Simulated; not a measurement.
# How long are the bonds of Al₀.₈₆₁Ga₀.₁₃₉N?

A wurtzite-type alloy, Al₀.₈₆₁Ga₀.₁₃₉N, in a cell of 72 atoms. Computed with PBE (a plane-wave cutoff of 350 eV and 2 × 2 × 2 k-points). The mixed sites were filled with the most evenly mixed of several hundred random fillings, and cell and atoms were relaxed.

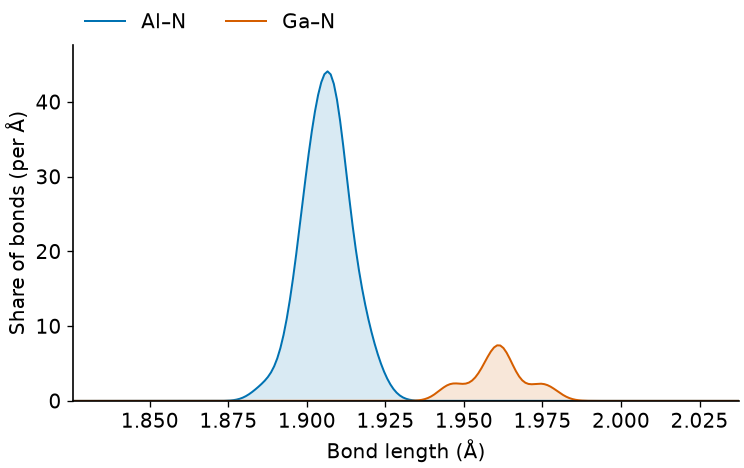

Al–N bonds average 1.906 Å and Ga–N bonds 1.961 Å. That is a difference of 0.05 Å between atoms that share one kind of site, so the atoms round them have to move. The mean over all bonds is 1.914 Å. The curves are smoothed by 0.004 Å.

Run time: 30 s on 8 threads of Arm Neoverse V2, shared host (cell relaxation, PBE, Al31Ga5N36, 72 atoms, k-mesh 2×2×2, cutoff 350 eV).
